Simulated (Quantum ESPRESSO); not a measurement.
# BaAl₄ seen along its three axes

BaAl₄ in the tetragonal space group I4/mmm, a = 4.508 Å and c = 11.253 Å. Cell and atoms were relaxed with PBEsol in Quantum ESPRESSO.

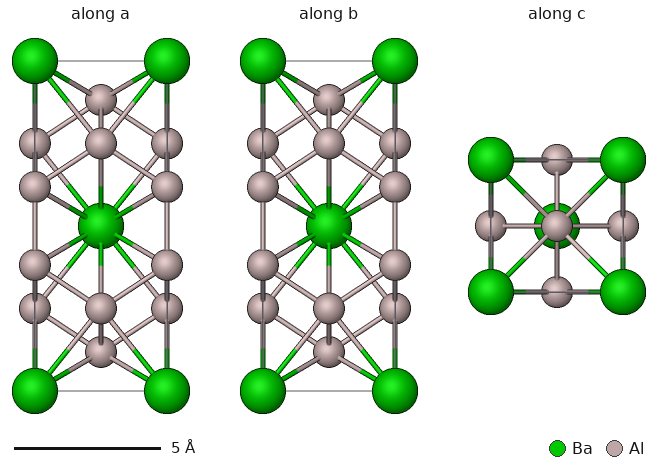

Down c the outline of the cell is a square, 4.51 Å on a side. The other two views show the cell's height c = 11.25 Å.

Atoms that lie behind one another merge in such a view: the 27 balls drawn show at 17 places down a, 17 places down b and 9 places down c.

Cost of the run (Quantum ESPRESSO's pw.x, cell relaxation, PBEsol, BaAl4, 5 atoms, k-mesh 8×8×8, cutoff 612.3 eV): 6.1 min of wall time on 4 MPI ranks of Intel Xeon 6975P-C (Granite Rapids), shared host.

[This study's Quantum ESPRESSO runs used version 7.5.]
